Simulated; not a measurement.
**Where Li_i (void) puts its levels in the gap of In2O3 (R-3c)**

Charge states of Li_i (void) in In2O3 (R-3c), set against the band edges. Model: a cell of 80 host atoms with 1 Li put in.

Program: an electronic-structure code. Level of theory: place-levels on r2SCAN runs: charge-transition levels and formation energies with image-charge correction and potential alignment at the atomic sites; PAW set soft_1. Results are calculated unless marked as measured.

The experiments to compare with:

“Fabrication and performance enhancement of an In2O3/BiVO4 heterojunction for N-butanol gas sensing applications” (2024, pmc:11650617) reports for In2O3, rhombohedral (corundum-type), from the matched diffraction card and hexagonal indexing, by UV-visible absorption, Tauc-type extrapolation (hydrothermally grown microspheres, annealed at 400 C): band gap (optical gap from linear extrapolation of the absorption edge) 3.08 eV [Tauc-type extrapolation of powder absorption edge; transition type (direct or indirect) …].

This is a report of a sequence of runs, with most program output left out.

**1. The structure**

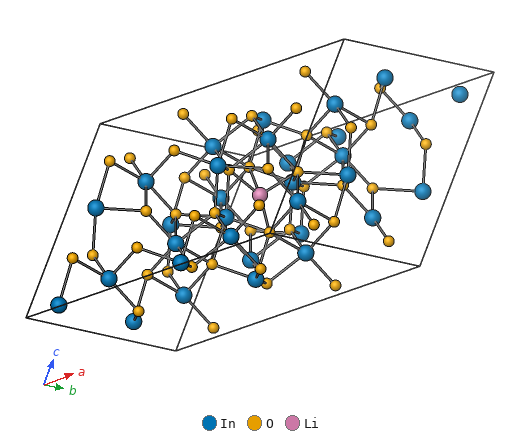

Start, viewed from a free direction; indium blue, oxygen orange, lithium pink. Bonds to atoms that aren't drawn are left out.

The cell holds 81 atoms: 32 In, 48 O and 1 Li. Cell: a = 11.607 Å, b = 11.607 Å, c = 11.607 Å, α = 56.7°, β = 56.7°, γ = 56.7°. It derives from In2O3 (space group R-3c). Nearest the centre at fractional (0.267, 0.221, 0.262): Li81 at 0.00 Å, O8 at 2.10 Å, O7 at 2.10 Å, In1 at 2.10 Å, In3 at 2.10 Å, O6 at 2.31 Å, O10 at 2.31 Å, O9 at 2.50 Å.

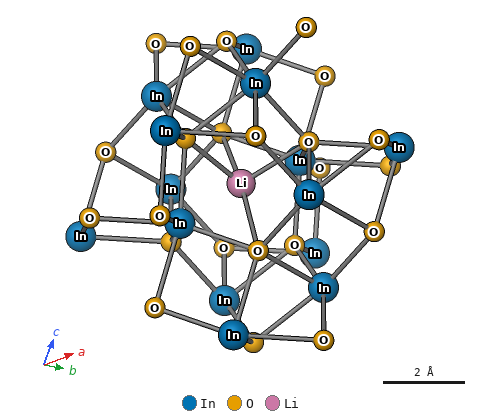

The atoms within 5 Å of the centre.

Known beforehand: the electronic dielectric constant, (5.22, 5.22, 4.98), and the static one, (12.14, 12.14, 15.15), computed on the host (DFPT, PBEsol, on the r2SCAN cell), and a cell off the functional's own equilibrium shifts the ionic part.

The cell's shortest repeat is 11.0 Å.

**2. The runs of each charge state**

Levels follow from differences of total energies between charge states, each relaxed by itself.

Each atom starts 0.05 Å or so off its site in a random direction. Forces are taken at one point at (¼, ¼, ¼). The cell holds 1 electron fewer than the neutral one, with a uniform background that keeps it neutral on the whole.

The sampling was tested on the host first: at the k-points planned (1x1x1 shifted 0.25 0.25 0.25) its energy lies 0.006 eV an atom from the dense-mesh value, under the bound of 0.02 eV set for this test; that bounds the host's error, not the defect's.

One state's input; the others differ in charge, spin, start and seed, and in occupations where the table says so.

qp1.relax/input.yaml

```yaml
crystal:
  lattice:
    - [5.50869548, 3.18044685, 9.70899349]
    - [-5.50869548, 3.18044685, 9.70899349]
    - [0.0, -6.36089361, 9.70899352]
  atoms:
    - { symbol: In, position: [0.32146711, 0.32146711, 0.32146711] }
    - { symbol: In, position: [0.42853289, 0.42853289, 0.42853289] }
    - { symbol: In, position: [0.17853289, 0.17853289, 0.17853289] }
[... 1 atom line left out ...]
    - { symbol: O, position: [0.02329444, 0.375, 0.22670556] }
    - { symbol: O, position: [0.375, 0.22670556, 0.02329444] }
    - { symbol: O, position: [0.22670556, 0.02329444, 0.375] }
    - { symbol: O, position: [0.47670556, 0.125, 0.27329444] }
    - { symbol: O, position: [0.27329444, 0.47670556, 0.125] }
    - { symbol: O, position: [0.125, 0.27329444, 0.47670556] }
[... 1 atom line left out ...]
    - { symbol: In, position: [0.42853289, 0.42853289, 0.92853289] }
[... 1 atom line left out ...]
    - { symbol: In, position: [0.07146711, 0.07146711, 0.57146711] }
[... 7 atom lines left out ...]
    - { symbol: In, position: [0.42853289, 0.92853289, 0.42853289] }
[... 1 atom line left out ...]
    - { symbol: In, position: [0.07146711, 0.57146711, 0.07146711] }
[... 4 atom lines left out ...]
    - { symbol: O, position: [0.27329444, 0.97670556, 0.125] }
[... 9 atom lines left out ...]
    - { symbol: O, position: [0.27329444, 0.97670556, 0.625] }
[... 2 atom lines left out ...]
    - { symbol: In, position: [0.92853289, 0.42853289, 0.42853289] }
[... 1 atom line left out ...]
    - { symbol: In, position: [0.57146711, 0.07146711, 0.07146711] }
[... 11 atom lines left out ...]
    - { symbol: O, position: [0.875, 0.22670556, 0.52329444] }
[... 3 atom lines left out ...]
    - { symbol: O, position: [0.625, 0.27329444, 0.97670556] }
[... 4 atom lines left out ...]
    - { symbol: O, position: [0.52329444, 0.875, 0.22670556] }
[... 15 atom lines left out ...]
    - { symbol: Li, position: [0.266581, 0.22134, 0.262079] }
  host:
    repeats: [2, 2, 2]
    atoms:
      - { symbol: In, position: [0.64293421, 0.64293421, 0.64293421] }
      - { symbol: In, position: [0.85706579, 0.85706579, 0.85706579] }
      # ... 8 more atoms of the perfect host
total_charge: 1
basis:
  ecutwfc: 500
  xc_grid: 2
hamiltonian:
  xc: r2scan
  pseudopotentials: { kind: paw, paw: { folder: soft_1 } }
kpoints:
  mp_grid: { grid: [1, 1, 1], shift: [0.25, 0.25, 0.25] }
scf:
  occupations: { method: fixed }
  max_iter: 80
output:
  forces: true
  charged_corrections:
    epsilon: [5.22, 5.22, 4.98]
    static_epsilon: [12.14, 12.14, 15.15]
    defect_position: [0.266581, 0.22134, 0.262079]
relax:
  f_tol: 0.02
  max_steps: 80
  random_displacement: { amplitude: 0.05, seed: 7770 }
checkpoint:
  write: "../qp1.relax.run"
  compress: false
  write_wavefunctions: true
  write_every: 100000
```

On the command line:

```
dft run input.yaml --threads 4 --pin off --max-ram 15073MiB --backend cpu --events-out ev --progress --plain --runs-dir out
```

The relaxed structure is kept and the sampling changed to a 2×2×2 shifted mesh.

The run of this state that the levels use, under r2SCAN:

qp1.point/input.yaml

```yaml
crystal:
  checkpoint: "../qp1.relax.run"
  host: checkpoint
total_charge: 1
basis:
  ecutwfc: 500
  xc_grid: 2
hamiltonian:
  xc: r2scan
  pseudopotentials: { kind: paw, paw: { folder: soft_1 } }
kpoints:
  mp_grid: { grid: [2, 2, 2], shift: [0.5, 0.5, 0.5] }
scf:
  occupations: { method: fermi_dirac, width: 0.01 }
  max_iter: 80
output:
  forces: true
  eigenvalues: true
  charged_corrections:
    epsilon: [5.22, 5.22, 4.98]
    static_epsilon: [12.14, 12.14, 15.15]
    defect_position: [0.266581, 0.22134, 0.262079]
  eigenstates: { localisation: true }
  populations: true
  band_densities: [{ bands: [v1, v1] }, { bands: [c1, c1] }]
  write_density: true
  write_potential: true
  volumetric_format: npy
checkpoint:
  read: "../qp1.relax.run"
  write: "../qp1.point.run"
  compress: false
  write_wavefunctions: false
  write_every: 100000
```

Relaxations under r2SCAN at one point at (¼, ¼, ¼); times on 4 threads of Arm Neoverse V1, shared host:

| charge | moment (μB) | occupations | outcome | steps | largest displacement against the far atoms (Å) | time |
| --- | --- | --- | --- | --- | --- | --- |
| 0 | 1 | fixed | converged | 6 | 0.32 | 11 min |
| +1 | 0 | fixed | converged | 9 | 0.31 | 6.4 min |

Single points under r2SCAN at a 2×2×2 shifted mesh; times on 4 threads of Arm Neoverse V1, shared host:

| charge | moment (μB) | occupations | outcome | time |
| --- | --- | --- | --- | --- |
| 0 | 1 | fermi-dirac | converged | 9.6 min |
| +1 | 0 | fermi-dirac | converged | 4.3 min |

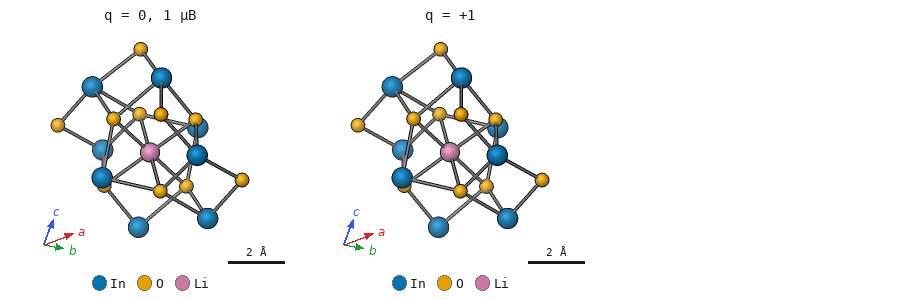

The structures near the centre after relaxation with r2SCAN, by charge.

Distances (Å) from Li81 to the nearest atoms after relaxation with r2SCAN:

| charge | moment (μB) | 1. | 2. | 3. | 4. | 5. | 6. |
| --- | --- | --- | --- | --- | --- | --- | --- |
| 0 | 1 | O 2.16 | O 2.17 | O 2.17 | O 2.17 | O 2.18 | O 2.18 |
| +1 | 0 | O 2.16 | O 2.16 | O 2.17 | O 2.18 | O 2.19 | O 2.19 |

**3. Placing the levels, r2SCAN**

A charged cell interacts with its images and the background, and its potential has another zero than the host's. place-levels removes the first by a point-charge model, screened by the static dielectric constant since the ions have relaxed around the charge, and the second by comparing potentials at atoms far from the defect.

The host is a run of the defect-free crystal in the same cutoffs, grids and k-points, so that basis and sampling errors cancel in part in the differences. The host is run in a cell of 10 atoms on a matching mesh. Its band edges are searched through the zone by a band path, so the gap is smaller than, or equal to, that on the mesh. Chemical potentials are energies per atom of Li (bcc), run with the same functional and cutoff.

levels.point.yaml

```yaml
host:
  run: host.point.run
states: [q0_M1.point.run, qp1.point.run]
geometry_from:
  q0_M1.point.run: q0_M1.relax.run
  qp1.point.run: qp1.relax.run
  host.point.run: host.relax.run
chemical_potentials:
  Li:
    energy: -205.132397
    dataset: <sha256 of the dataset>
epsilon: [5.22, 5.22, 4.98]
static_epsilon: [12.14, 12.14, 15.15]
vertical:
  - { from: qp1.point.run, to: qp1.point_neutral.run }
```

On the command line:

```
dft place-levels levels.point.yaml -- --threads 4 --pin off --max-ram 15073MiB
```

Wall time 0.26 s (4 threads of Arm Neoverse V1, shared host).

Levels between the charges placed, in eV above the valence top:

|  | gap (eV) | (+1/0) |
| --- | --- | --- |
| r2SCAN | 1.80 | 1.82 |

Corrections by state:

| charge | moment (μB) | image terms and alignment (eV) | band filling (eV) | ε used | over the lowest of its charge, as the program ranks them, band filling apart (eV) |
| --- | --- | --- | --- | --- | --- |
| +1 | 0.0 | 0.197 | - | principal values (12.14, 12.14, 15.15) | 0.000 |
| 0 | 1.0 | 0.000 | -1.031 | - | 0.000 |

The charged structures listed were also run neutral, and place-levels reads from each pair, by the potential or the spins, how wide the charge is by which they differ; that can be the carrier of either run.

| charge | rms radius (Å) | spread where it is widest against the cell (Å) | wide from (Å) | reading |
| --- | --- | --- | --- | --- |
| +1 | 7.6 | 4.38 | 1.57 | wide |

The neutral runs of these pairs need not share the spin of the lowest neutral state, and very wide values only mean spread over the cell.

From the program's caveats on the states, each cut to its opening words:

- charge +1: it parts from the run at its places by a charge that spreads by about 4.4 Å along one vector (1.6 Å or more is wide), by its potential at epsilon [5.22, 5.22, [...]
- charge 0 (1 μB): a band-filling correction moves a carrier to the host's band edge, which changes its energy by -1.031 eV
- charge 0 (1 μB): its moments are held at its close (magnetization.spin_locking), by a field of 0.487 eV a Bohr magneton, and its energy and levels are of the state that this [...]
- charge 0 (1 μB): flagged: stability check not made

The host's formation energy from the elements is -1.822 eV per atom; it sets how far the chemical potentials can move.

Limit set by the element alone; other compounds of these elements are not counted. Chemical potentials from the elements' reference states: In 0.00 eV, O -3.04 eV, Li 0.00 eV. Formation energies (In-rich), with the Fermi level at the valence top and at the conduction bottom (gap 1.80 eV):

| charge | at valence top (eV) | at conduction bottom (eV) | correction included (eV) |
| --- | --- | --- | --- |
| +1 | -3.22 | -1.42 | 0.20 |
| 0 | -1.40 | -1.40 | -1.03 |

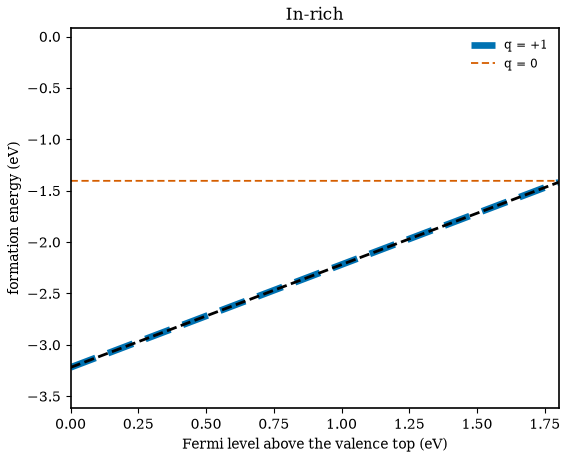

Formation energy against Fermi level; the thick line follows the lowest charge state.

Limit set by the element alone; other compounds of these elements are not counted. Chemical potentials from the elements' reference states: O 0.00 eV, In -4.56 eV, Li 0.00 eV. Formation energy by charge state (O-rich; gap 1.80 eV):

| charge | at valence top (eV) | at conduction bottom (eV) | correction included (eV) |
| --- | --- | --- | --- |
| +1 | -3.22 | -1.42 | 0.20 |
| 0 | -1.40 | -1.40 | -1.03 |

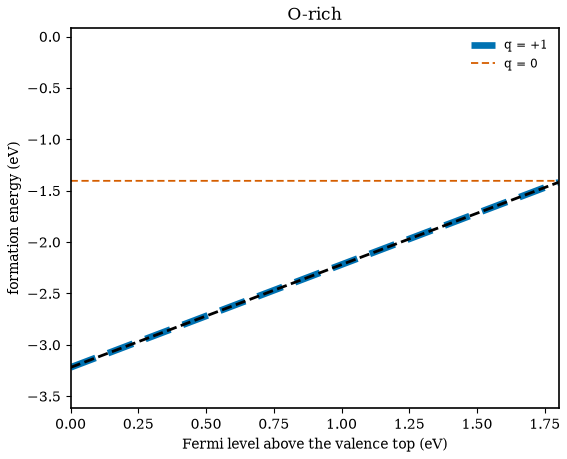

Formation energy against Fermi level; the thick line follows the lowest charge state.

Charge transition levels, in eV, zero at the valence-band top of the host:

|  | conduction bottom | valence top |
| --- | --- | --- |
| Li_i (void) | 1.80 | 0.00 |

|  | level | energy (eV) |
| --- | --- | --- |
| Li_i (void) | (+1/0) | 1.82 |

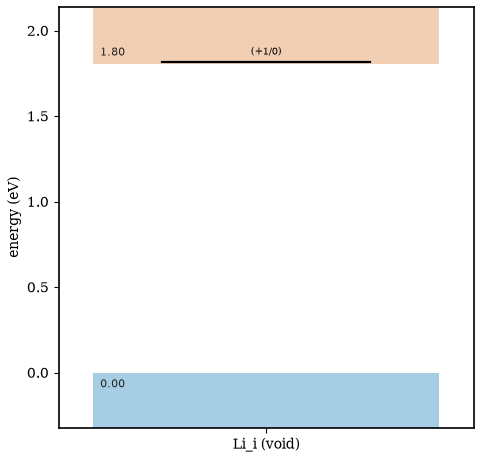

Charge transition levels. Shaded: valence and conduction bands.

**4. The same at the relaxations' own k-points**

The relaxations' own energies give the levels at their sampling, for comparison.

levels.relax_mesh.yaml

```yaml
host:
  run: host.relax.run
states: [q0_M1.relax.run, qp1.relax.run]
chemical_potentials:
  Li:
    energy: -205.132397
    dataset: <sha256 of the dataset>
```

On the command line:

```
dft place-levels levels.relax_mesh.yaml -- --threads 4 --pin off --max-ram 15073MiB
```

Wall time 0.1 s (4 threads).

Levels between neighbouring charges, in eV above the valence top:

|  | gap (eV) | (+1/0) |
| --- | --- | --- |
| one point at (¼, ¼, ¼) | 1.80 | 1.81 |
| a 2×2×2 shifted mesh | 1.80 | 1.82 |

Going from one point at (¼, ¼, ¼) to a 2×2×2 shifted mesh moves formation energies against the elements by up to 0.00 eV; band-filling terms, which differ between samplings, are in these energies.

**5. Summary of results**

```
gap of the host                                                          : 1.80 eV (r2SCAN)
level (plus 1/0)                                                         : 1.82 eV above the valence top, past the conduction bottom (2.85 eV above the valence top without the band-filling term)
lowest of the charges placed, just above the valence top (0.02 eV)       : +1
lowest of the charges placed, just below the conduction bottom (0.02 eV) : +1
lowest formation energy at mid-gap of the charges run, In-rich           : -2.32 eV
lowest formation energy at mid-gap of the charges run, O-rich            : -2.32 eV
```

**Reading.** Of the charges placed (0 and +1), +1 is the lowest from 0.02 eV above the valence top to 0.02 eV below the conduction bottom, a gap of 1.80 eV. Charges above +1 and below 0 were not placed, so these runs say nothing of levels that involve them. States placed: +1 at 0 μB; 0 at 1 μB. Other spin states or structures, where not listed, weren't placed. The program finds carriers beyond a band edge of the host and adds a band-filling term at charge 0 (-1.03 eV); steps to such a charge show no bound level, and a defect level inside a band would be read the same way. Li is taken at its element; compounds, which aren't counted here, bound the chemical potentials and would shift these formation energies. The lowest formation energy (In-rich and O-rich) is negative across the gap, so the defect would form by itself: these chemical potentials lie beyond what competing compounds allow, or the host is unstable against it. Going from one point at (¼, ¼, ¼) to a 2×2×2 shifted mesh moves formation energies against the elements by up to 0.00 eV; band-filling terms, which differ between samplings, are in these energies. Keep in mind: r2SCAN makes the gap too small and tends to spread out bound carriers; where a gas molecule sets a chemical potential or the host's formation energy, its binding is uncorrected; spin–orbit coupling, which can matter with heavy atoms, is left out.

Calculation against experiment:

```
                                                                                                 quantity  measured           r2SCAN
band gap (least gap of the host; the measured gap is an optical one, which needn't be the least gap) (eV)      3.08  1.80 (-1.28 eV)
```

Measured values from pmc:11650617 (2024).

How well it matches: The band gap is off by -1.28 eV. Local and semilocal functionals usually give gaps below the measured ones. An optical gap can lie under the band gap by the exciton's binding. Spin-orbit coupling, left out here, can change the gap with such heavy elements. Zero-point and thermal motion shift the measured gap.

[Logs are printed without paths, hosts, clocks, repeated set-up lines and the standing remarks that a program may print on its own settings, such as how far it seeks lower states.]

[Hosts, paths, dates, database ids (printed as entryN), source tags and the programs' standing remarks are cut or masked in the printed files.]

[Where a table of states has a column of steps, it counts the stored structures, which are thinned; the runs took as many ionic steps or more.]

[A defect's name tells the site on which it was built; relaxed atoms can leave that site.]

[For some hosts the program warned that the k-mesh of the response run may be too coarse for force constants and the static dielectric constant; such warnings are not shown here.]
